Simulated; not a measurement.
# Gd seen along its three axes

Gd in the hexagonal space group P6₃/mmc, with a = 3.565 Å and c = 5.699 Å. This is the relaxed structure, by PBEsol.

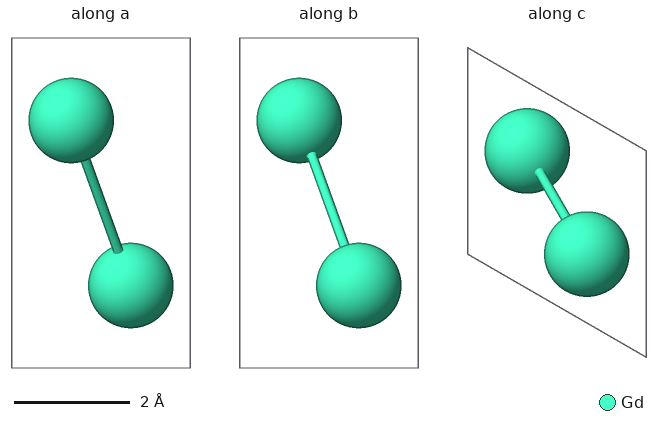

Down c the outline of the cell is a rhombus with angles of 60° and 120°, 3.56 Å on a side. The other two views show the cell's height c = 5.70 Å.

Cost of the run (cell relaxation, PBEsol, spin-polarised, Gd, 2 atoms, k-mesh 12×12×7, cutoff 420 eV): 15 s of wall time on 8 threads of Arm Neoverse V1, shared host.
